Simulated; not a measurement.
# Preparing SiO2 (P3_121) as a host crystal

Aim: the runs on the perfect crystal SiO2 (P3_121) that a defect calculation needs first.

Program: an electronic-structure code. Level of theory: plane-wave PAW DFT, PBEsol; relaxation of the defect-free supercell from random displacements, a test of the host's stability. Results are calculated unless marked as measured.

## 1. The starting structure

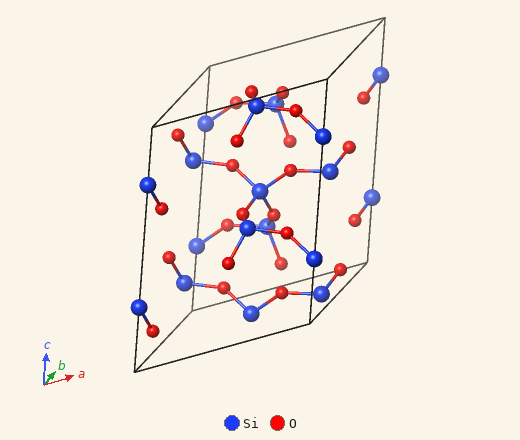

The cell as given, slightly off an axis (silicon blue, oxygen red). Some periodic images of atoms are drawn too.

## 2. Defect free supercell relaxed from displaced atoms

The input displaces the atoms at random before the relaxation, so that it can leave a symmetric saddle if there is one.

Contents of pristine.rattled/input.yaml:

```yaml
crystal:
  lattice:
    - [-2.4738670892, 4.2848634897, 5.4409843115]
    - [4.9477341785, 0.0, 5.4409843115]
    - [4.9477341785, 8.5697269795, 0.0]
  atoms:
    - { symbol: Si, position: [0.0, 0.0, 0.2648393527] }
    - { symbol: Si, position: [0.5, 0.5, 0.0148393526] }
    - { symbol: Si, position: [0.0684939807, 0.598172686, 0.200913657] }
    - { symbol: Si, position: [0.5684939807, 0.098172686, 0.450913657] }
    - { symbol: Si, position: [0.4315060193, 0.901827314, 0.2842469904] }
    - { symbol: Si, position: [0.9315060193, 0.401827314, 0.0342469904] }
    - { symbol: O, position: [0.4655148085, 0.3199812777, 0.4735000845] }
    - { symbol: O, position: [0.9655148085, 0.8199812777, 0.2235000845] }
    - { symbol: O, position: [0.1929054331, 0.9259239864, 0.3307805181] }
    - { symbol: O, position: [0.6929054331, 0.4259239864, 0.080780518] }
    - { symbol: O, position: [0.0198238877, 0.4323388652, 0.3565973328] }
    - { symbol: O, position: [0.5198238877, 0.9323388652, 0.1065973328] }
    - { symbol: O, position: [0.0344851915, 0.1800187223, 0.1162481276] }
    - { symbol: O, position: [0.5344851915, 0.6800187223, 0.3662481276] }
    - { symbol: O, position: [0.4801761123, 0.0676611348, 0.3326787092] }
    - { symbol: O, position: [0.9801761123, 0.5676611348, 0.0826787092] }
    - { symbol: O, position: [0.3070945669, 0.5740760136, 0.1401952278] }
    - { symbol: O, position: [0.8070945669, 0.0740760136, 0.3901952278] }
    - { symbol: Si, position: [0.0, 0.0, 0.7648393526] }
    - { symbol: Si, position: [0.5, 0.5, 0.5148393526] }
    - { symbol: Si, position: [0.0684939807, 0.598172686, 0.700913657] }
    - { symbol: Si, position: [0.5684939807, 0.098172686, 0.950913657] }
    - { symbol: Si, position: [0.4315060193, 0.901827314, 0.7842469904] }
    - { symbol: Si, position: [0.9315060193, 0.401827314, 0.5342469904] }
    - { symbol: O, position: [0.4655148085, 0.3199812777, 0.9735000845] }
    - { symbol: O, position: [0.9655148085, 0.8199812777, 0.7235000845] }
    - { symbol: O, position: [0.1929054331, 0.9259239864, 0.8307805181] }
    - { symbol: O, position: [0.6929054331, 0.4259239864, 0.580780518] }
    - { symbol: O, position: [0.0198238877, 0.4323388652, 0.8565973328] }
    - { symbol: O, position: [0.5198238877, 0.9323388652, 0.6065973328] }
    - { symbol: O, position: [0.0344851915, 0.1800187223, 0.6162481276] }
    - { symbol: O, position: [0.5344851915, 0.6800187223, 0.8662481276] }
    - { symbol: O, position: [0.4801761123, 0.0676611348, 0.8326787092] }
    - { symbol: O, position: [0.9801761123, 0.5676611348, 0.5826787092] }
    - { symbol: O, position: [0.3070945669, 0.5740760136, 0.6401952279] }
    - { symbol: O, position: [0.8070945669, 0.0740760136, 0.8901952278] }
basis:
  ecutwfc: 420
  xc_grid: 2
hamiltonian:
  xc: pbesol
kpoints:
  mp_grid: { grid: [1, 1, 1] }
scf:
  occupations: { method: fermi_dirac, width: 0.01 }
  max_iter: 100
  lower_state_search: "off"
output:
  forces: true
relax:
  f_tol: 0.015
  max_steps: 120
  random_displacement: { amplitude: 0.06, seed: 87 }
checkpoint:
  write: "../pristine.rattled.run"
  compress: false
  write_wavefunctions: false
  write_every: 100000
```

Command:

```bash
> dft run input.yaml --threads 8 --pin off --max-ram 15073MiB --backend cpu --events-out ev --progress --plain --runs-dir out
```

Numbers of over 12 decimals in the logs are rounded to 6 here.

Log:

```text
[... repeated set-up lines and file paths are left out, and long positions are rounded to six places ...]
Engine: dft, aarch64-unknown-linux-gnu
Pseudopotentials: kind: paw
Pseudopotential: Si, paw, valence charge 4, recommended cutoff 420 eV (normal), Si.paw
Pseudopotential: O, paw, valence charge 6, recommended cutoff 420 eV (normal), O.paw
Functional definition: PBEsol
  exchange = pbesol_x
  correlation = pbesol_c
Crystal: 36 atoms, lattice volume = 461.403 Å³
Basis set: ecut = 420 eV, 8991 PW (Γ), exchange–correlation on 100×100×144 points (8 copies of the dense FFT grid, shifted against one another)
Bands: 132, of which v1, the nominal top of the filled ones, is band 96 counted from 1 (95 counted from 0)
Symmetry: 1 space group operations
k-points: 1
Non-local potential: Si, projectors of the file, l = 0: 2, l = 1: 2, l = 2: 2
Non-local potential: O, projectors of the file, l = 0: 2, l = 1: 2, l = 2: 1
PAW form: soft (Blöchl's): semilocal exchange-correlation on the pseudo side does not see the compensation charge
PAW frozen core: Si, regenerated for the run's functional, and the local potential with it (the file was generated under x = pbe(κ = 0.804, μ = 0.219515), c = pbe(β = 0.066725))
PAW frozen core: O, regenerated for the run's functional, and the local potential with it (the file was generated under x = pbe(κ = 0.804, μ = 0.219515), c = pbe(β = 0.066725))
PAW one-centre angular grid: Si, 110 points (default); XC on 64 Gauss nodes
PAW one-centre angular grid: O, 110 points (default); XC on 64 Gauss nodes
Initial density: superposition of atomic densities (neutral atoms: chi_scale 0, normalization atom), corrected by the library's trained network
Initial wavefunctions: pseudopotential atomic-orbital guess
Functional: x = pbesol(κ = 0.804, μ = 0.123457), c = pbesol(β = 0.046)
SCF iter   1: F=—  HF=-20957.383309 eV  |F-HF|=—  |Δ(HF+E_count)|=         —  Δρ=1.21e-2  dr2=5.13e-1  ethr=1.77e-3  ⟨swp⟩=7.0  Hψ=638  notcnv=0  defer=14
preconditioner: auto → Resta (q_TF=auto, 2.357 Å⁻¹)  ε∞=3.1  [insulator: Δε(μ)=5.431 eV  Ē_g=16.529 eV  σ=0.010 eV  W_gap=1.00  n_scr=102 (ndim 8)  ℏωp=24.0 eV  f_vac=0.118  D(μ)=0.00/eV (n_scr^D=0)  ε∞_Penn≈3.1]
SCF iter   2: F=—  HF=-20957.237051 eV  |F-HF|=—  |Δ(HF+E_count)|=   1.46e-1  Δρ=1.68e-3  dr2=4.87e-3  ethr=2.67e-4  ⟨swp⟩=2.0  Hψ=228  notcnv=0  defer=32
SCF iter   3: F=—  HF=-20957.239052 eV  |F-HF|=—  |Δ(HF+E_count)|=   2.00e-3  Δρ=7.67e-4  dr2=1.68e-3  ethr=2.54e-6  ⟨swp⟩=2.0  Hψ=174  notcnv=0  defer=32
SCF iter   4: F=—  HF=-20957.239962 eV  |F-HF|=—  |Δ(HF+E_count)|=   9.10e-4  Δρ=3.07e-4  dr2=3.36e-4  ethr=8.77e-7  ⟨swp⟩=2.0  Hψ=152  notcnv=0  defer=32
SCF iter   5: F=—  HF=-20957.239984 eV  |F-HF|=—  |Δ(HF+E_count)|=   2.15e-5  Δρ=5.55e-5  dr2=1.80e-5  ethr=1.75e-7  ⟨swp⟩=2.0  Hψ=175  notcnv=0  defer=32
SCF iter   6: F=-20957.240021 eV  HF=-20957.240018 eV  |F-HF|=2.82e-6  |Δ(HF+E_count)|=   3.40e-5  Δρ=1.67e-5  dr2=1.44e-6  ethr=2.93e-9  ⟨swp⟩=4.0  Hψ=400  notcnv=0
SCF 1 converged in 6 iterations: F = -20957.240021 eV  dr2 = 1.44e-6
  greatest PAW one-centre occupation: 0.865 electrons in one spin orbital (limit 2), on the O atom at site 30 (counted from 0), in its partial waves of l = 0
relax step   1: F+E_penalty+E_count = -20957.24002084 eV  Δ(F+E_penalty+E_count) = +0.000e0 eV  max|allowed force component| = 3.972e0 eV/Å  Δτ_max = 0.0000 Å  (6 SCF iters, dr2 threshold 5.63e-6 eV, accepted)
[... the SCF cycles and remarks between the steps are left out from here to the last step ...]
relax step   2: F+E_penalty+E_count = -20958.37014754 eV  Δ(F+E_penalty+E_count) = -1.130e0 eV  max|allowed force component| = 2.429e0 eV/Å  Δτ_max = 0.0317 Å  (5 SCF iters, dr2 threshold 1.00e-4 eV, accepted)
relax step   3: F+E_penalty+E_count = -20959.19247367 eV  Δ(F+E_penalty+E_count) = -8.223e-1 eV  max|allowed force component| = 7.299e-2 eV/Å  Δτ_max = 0.0713 Å  (6 SCF iters, dr2 threshold 1.00e-4 eV, accepted)
relax step   4: F+E_penalty+E_count = -20959.11497572 eV  Δ(F+E_penalty+E_count) = +7.750e-2 eV  max|allowed force component| = 3.754e-1 eV/Å  Δτ_max = 0.0675 Å  (7 SCF iters, dr2 threshold 3.33e-7 eV, rejected (line search))
relax step   5: F+E_penalty+E_count = -20959.19519002 eV  Δ(F+E_penalty+E_count) = -2.716e-3 eV  max|allowed force component| = 2.687e-2 eV/Å  Δτ_max = 0.0136 Å  (8 SCF iters, accepted)
relax step   6: F+E_penalty+E_count = -20959.19508794 eV  Δ(F+E_penalty+E_count) = +1.021e-4 eV  max|allowed force component| = 2.660e-2 eV/Å  Δτ_max = 0.0392 Å  (7 SCF iters, rejected (line search))
SCF iter   1: F=—  HF=-20959.197717 eV  |F-HF|=—  |Δ(HF+E_count)|=         —  Δρ=1.74e-3  dr2=8.13e-3  ethr=4.25e-5  ⟨swp⟩=3.0  Hψ=264  notcnv=0  defer=32
SCF iter   2: F=—  HF=-20959.195915 eV  |F-HF|=—  |Δ(HF+E_count)|=   1.80e-3  Δρ=9.43e-4  dr2=2.44e-3  ethr=4.24e-6  ⟨swp⟩=1.0  Hψ=152  notcnv=0  defer=32
SCF iter   3: F=—  HF=-20959.195292 eV  |F-HF|=—  |Δ(HF+E_count)|=   6.22e-4  Δρ=1.50e-4  dr2=6.18e-5  ethr=1.27e-6  ⟨swp⟩=2.0  Hψ=171  notcnv=0  defer=32
SCF iter   4: F=—  HF=-20959.195809 eV  |F-HF|=—  |Δ(HF+E_count)|=   5.16e-4  Δρ=6.20e-5  dr2=1.20e-5  ethr=3.22e-8  ⟨swp⟩=2.0  Hψ=196  notcnv=0  defer=32
SCF iter   5: F=—  HF=-20959.195810 eV  |F-HF|=—  |Δ(HF+E_count)|=   1.42e-6  Δρ=2.57e-5  dr2=2.49e-6  ethr=6.27e-9  ⟨swp⟩=3.0  Hψ=213  notcnv=0  defer=32
SCF iter   6: F=—  HF=-20959.195811 eV  |F-HF|=—  |Δ(HF+E_count)|=   4.24e-7  Δρ=9.58e-6  dr2=3.55e-7  ethr=1.30e-9  ⟨swp⟩=2.0  Hψ=167  notcnv=0  defer=32
SCF iter   7: F=-20959.195811 eV  HF=-20959.195811 eV  |F-HF|=3.30e-9  |Δ(HF+E_count)|=   1.40e-8  Δρ=2.29e-6  dr2=1.84e-8  ethr=5.21e-11  ⟨swp⟩=4.0  Hψ=400  notcnv=0
SCF 7 converged in 7 iterations: F = -20959.195811 eV  dr2 = 1.84e-8
relax step   7: F+E_penalty+E_count = -20959.19581058 eV  Δ(F+E_penalty+E_count) = -6.206e-4 eV  max|allowed force component| = 1.355e-2 eV/Å  Δτ_max = 0.0196 Å  (7 SCF iters, accepted)
SCF converged after 7 iterations
Free energy (F): -20959.195811 eV
Harris-Foulkes:  -20959.195811 eV  (|F-HF|=3.30e-9)
Internal energy: -20959.195811 eV  (E = F + TS)
E sigma→0 (E₀):  -20959.195811 eV
Fermi energy:    5.068938 eV
--- Per-component energies (eV) ---
  E_band       = -861.354914
  E_kinetic    = 4810.299867
  E_local      = -11848.033537  (includes V_loc(G=0)·N_el)
  E_nonlocal   = 1451.352505
  E_hartree    = 4233.117227
  E_xc         = -2417.720218
  E_vxc        = -2822.927748  (∫ρ·V_xc dr)
  E_paw        = -9670.832832  (= ΣΔE_a)
  E_vpaw       = -918.343240  (= ΣTr[D̂ρ^β])
  E_aug_tail   = 0.062373  (compensation charges beyond the density's cutoff)
  E_ewald      = -7518.666833
  E_core_change = 1.225638  (= ΣΔE_core)
  E_smearing   = -0.000000  (= −TS)
  E_closure    = 0.000000  (closes the sum)
  Σ components = -20959.195811   (vs F -20959.195811, Δ=0.00e0)
--- Forces (eV/Å), atoms counted from 1 ---
  atom   1  Si     0.00238627     0.00225909     0.00662015
  atom   2  Si     0.00050345    -0.00212599     0.00821856
  atom   3  Si     0.00293413     0.00367585    -0.00194458
  atom   4  Si     0.00210005     0.00361209    -0.00136571
  atom   5  Si    -0.00095324    -0.00313901    -0.00186816
  atom   6  Si    -0.00068185    -0.00298180    -0.00133911
  atom   7  O     -0.00829802     0.00296033    -0.00328597
  atom   8  O     -0.01164512    -0.00076430     0.00083233
  atom   9  O     -0.00785261    -0.01250413     0.00654326
  atom  10  O     -0.00794858    -0.01087675     0.00192633
  atom  11  O      0.00695072    -0.00618915    -0.00595885
  atom  12  O      0.00921275    -0.00872336    -0.00571723
  atom  13  O     -0.00705185     0.00691140     0.00394111
  atom  14  O     -0.00394523     0.01354898     0.00300134
  atom  15  O      0.00582915    -0.00050574    -0.00742039
  atom  16  O      0.00912064    -0.00199557    -0.00761727
  atom  17  O      0.00457966     0.01003985    -0.00016688
  atom  18  O      0.00507276     0.00773993     0.00150612
  atom  19  Si     0.00320651    -0.00470122     0.00566524
  atom  20  Si     0.00296024    -0.00154112     0.00716954
  atom  21  Si     0.00217558     0.00400518    -0.00092821
  atom  22  Si     0.00110270     0.00411481    -0.00140722
  atom  23  Si    -0.00431563    -0.00345763    -0.00116901
  atom  24  Si    -0.00555898    -0.00247747    -0.00121601
  atom  25  O     -0.00991186     0.00367835    -0.00030600
  atom  26  O     -0.01045996     0.00453725     0.00013824
  atom  27  O     -0.00779137    -0.01075641     0.00138836
  atom  28  O     -0.00522777    -0.01122013     0.00626783
  atom  29  O      0.00998690    -0.00657652    -0.00514820
  atom  30  O      0.00965931    -0.00833582    -0.00269490
  atom  31  O     -0.00666143     0.00606533     0.00297761
  atom  32  O     -0.00758308     0.00781884    -0.00187257
  atom  33  O      0.01235304    -0.00281449    -0.00525165
  atom  34  O      0.00724682    -0.00158387    -0.00273639
  atom  35  O      0.00535208     0.00904509     0.00028643
  atom  36  O      0.00315529     0.01325833     0.00292920
  max |Σ_I F_I| component: 2.66e-6 eV/Å
--- Relaxed structure (7 steps of the walk, 5 accepted, 0 SCFs on fresh bases) ---
  F+E_penalty+E_count = -20959.19581058 eV   max|allowed force component| = 1.355e-2 eV/Å
  atoms:
    - { symbol: Si, position: [-0.001063, -0.000819, 0.264623] }
    - { symbol: Si, position: [0.499063, 0.499447, 0.014580] }
    - { symbol: Si, position: [0.068527, 0.597271, 0.201064] }
    - { symbol: Si, position: [0.568352, 0.097177, 0.450982] }
    - { symbol: Si, position: [0.431307, 0.900841, 0.283820] }
    - { symbol: Si, position: [0.931520, 0.400882, 0.033911] }
    - { symbol: O, position: [0.463615, 0.317730, 0.475532] }
    - { symbol: O, position: [0.963617, 0.817710, 0.225829] }
    - { symbol: O, position: [0.192986, 0.924866, 0.329021] }
    - { symbol: O, position: [0.693189, 0.425165, 0.078870] }
    - { symbol: O, position: [0.022291, 0.430799, 0.356689] }
    - { symbol: O, position: [0.521987, 0.930984, 0.106466] }
    - { symbol: O, position: [0.032706, 0.178103, 0.115362] }
    - { symbol: O, position: [0.532804, 0.677995, 0.364944] }
    - { symbol: O, position: [0.479791, 0.066078, 0.333108] }
    - { symbol: O, position: [0.980059, 0.566123, 0.083158] }
    - { symbol: O, position: [0.306795, 0.575980, 0.139515] }
    - { symbol: O, position: [0.806643, 0.075723, 0.389531] }
    - { symbol: Si, position: [-0.001025, -0.000688, 0.764640] }
    - { symbol: Si, position: [0.498931, 0.499205, 0.514313] }
    - { symbol: Si, position: [0.068329, 0.597347, 0.700992] }
    - { symbol: Si, position: [0.568313, 0.097575, 0.950917] }
    - { symbol: Si, position: [0.431294, 0.901111, 0.783938] }
    - { symbol: Si, position: [0.931156, 0.400931, 0.533998] }
    - { symbol: O, position: [0.463700, 0.318069, 0.975660] }
    - { symbol: O, position: [0.963732, 0.817794, 0.725833] }
    - { symbol: O, position: [0.192986, 0.925193, 0.829051] }
    - { symbol: O, position: [0.692902, 0.424835, 0.578797] }
    - { symbol: O, position: [0.022506, 0.430693, 0.856598] }
    - { symbol: O, position: [0.522016, 0.930727, 0.606619] }
    - { symbol: O, position: [0.032675, 0.178243, 0.615369] }
    - { symbol: O, position: [0.532795, 0.678476, 0.865377] }
    - { symbol: O, position: [0.479806, 0.066558, 0.832969] }
    - { symbol: O, position: [0.979137, 0.566340, 0.583429] }
    - { symbol: O, position: [0.306575, 0.575987, 0.639081] }
    - { symbol: O, position: [0.806597, 0.076022, 0.889427] }
```

The job ended after 11 s (8 threads of Arm Neoverse N1, shared host; peak memory 0.53 GiB; 61 s of CPU time).

Step by step:

| step | energy less that of the first step (eV) | largest force component (eV/Å) |
| --- | --- | --- |
| 1 | 0.0000 | 3.9724 |
| 2 | -1.1301 | 2.4286 |
| 3 | -1.9525 | 0.0730 |
| 4 | -1.8750 | 0.3754 |
| 5 | -1.9552 | 0.0269 |
| 6 | -1.9551 | 0.0266 |
| 7 | -1.9558 | 0.0135 |

Relaxation steps 4, 6 were tried and not accepted.

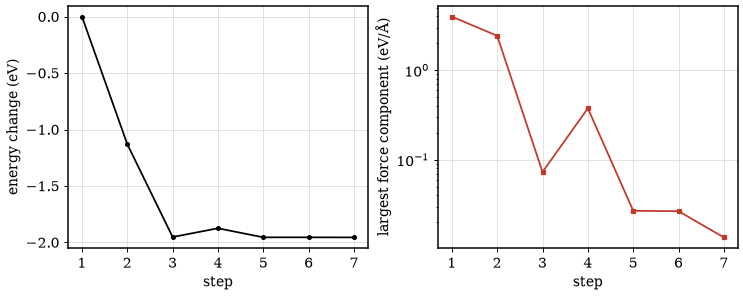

Energy and largest force along the relaxation.

The atoms that moved most (Å, from the sites as typed, ahead of the random displacement, the mean shift of all atoms taken out):

```
atom      dx      dy      dz  length
  O8   0.009   0.015  -0.016   0.024
 O26   0.010   0.015  -0.015   0.023
 O29  -0.010   0.015   0.013   0.022
 O25   0.010   0.014  -0.013   0.022
 O14  -0.008  -0.015  -0.013   0.022
  O7   0.008   0.012  -0.015   0.021
 O11  -0.009   0.014   0.012   0.021
 O17   0.011  -0.004   0.016   0.020
```

The relaxed structure:

```xyz
36
Lattice="-2.4739 4.2849 5.4410 4.9477 0.0000 5.4410 4.9477 8.5697 0.0000" Properties=species:S:1:pos:R:3 pbc="T T T"
Si    1.3079    2.2632   -0.0102
Si    1.3087    2.2634    5.4329
Si    3.7804    2.0167    3.6226
Si    1.3061    6.3001    3.6211
Si    4.7944    4.2804    7.2482
Si   -0.1532    4.2820    7.2496
O     2.7779    6.0617    4.2513
O     2.7793    6.0643    9.6922
O     5.7265    3.6465    6.0822
O     0.7790    3.6461    6.0849
O     3.8411    3.1522    2.4653
O     3.8417    3.1490    7.9056
O     1.3711    1.1288    1.1470
O     3.8421    5.4105    6.5879
O     0.7881    4.9105    2.9701
O     0.7879    4.9121    8.4128
O     2.7811    2.5102    4.8032
O     0.3064    6.7945    4.8009
Si    3.7824    6.5484   -0.0093
Si    3.7803    6.5454    5.4308
Si    6.2548    6.3001    3.6219
Si    3.7817   10.5842    3.6231
Si    7.2702    8.5662    7.2496
Si    2.3222    8.5661    7.2479
O     5.2539   10.3480    4.2536
O     5.2533   10.3496    9.6933
O     8.2021    7.9317    6.0840
O     3.2516    7.9291    6.0816
O     6.3135    7.4372    2.4658
O     6.3150    7.4353    7.9043
O     3.8457    5.4135    1.1476
O     6.3205    9.6990    6.5905
O     3.2636    9.1942    2.9728
O     3.2665    9.1953    8.4089
O     5.2534    6.7904    4.8020
O     2.7814   11.0783    4.8023
```

The relaxation ends 54 meV an atom lower than the displaced start, with a largest force component of 0.014 eV/Å.

## 3. Summary of results

```json
{"symmetric supercell less the displaced and relaxed one": "0.000 eV"}
```

In words: The energy fell by 1.956 eV from the randomly displaced start; against the sites as typed, O8 ends farthest off, by 0.02 Å, once the mean shift is taken out. The displaced cell ends within 0.01 eV of the symmetric one, so no lower structure shows in this supercell. All at zero temperature.

[Logs are printed without paths, hosts, clocks, repeated set-up lines and the standing remarks that a program may print on its own settings, such as how far it seeks lower states.]

[Hosts, paths, dates, database ids (printed as entryN), source tags and the programs' standing remarks are cut or masked in the printed files.]

[Runs of the host that timed out are not shown.]

[For some hosts the program warned that the k-mesh of the response run may be too coarse for force constants and the static dielectric constant; such warnings are not always shown.]
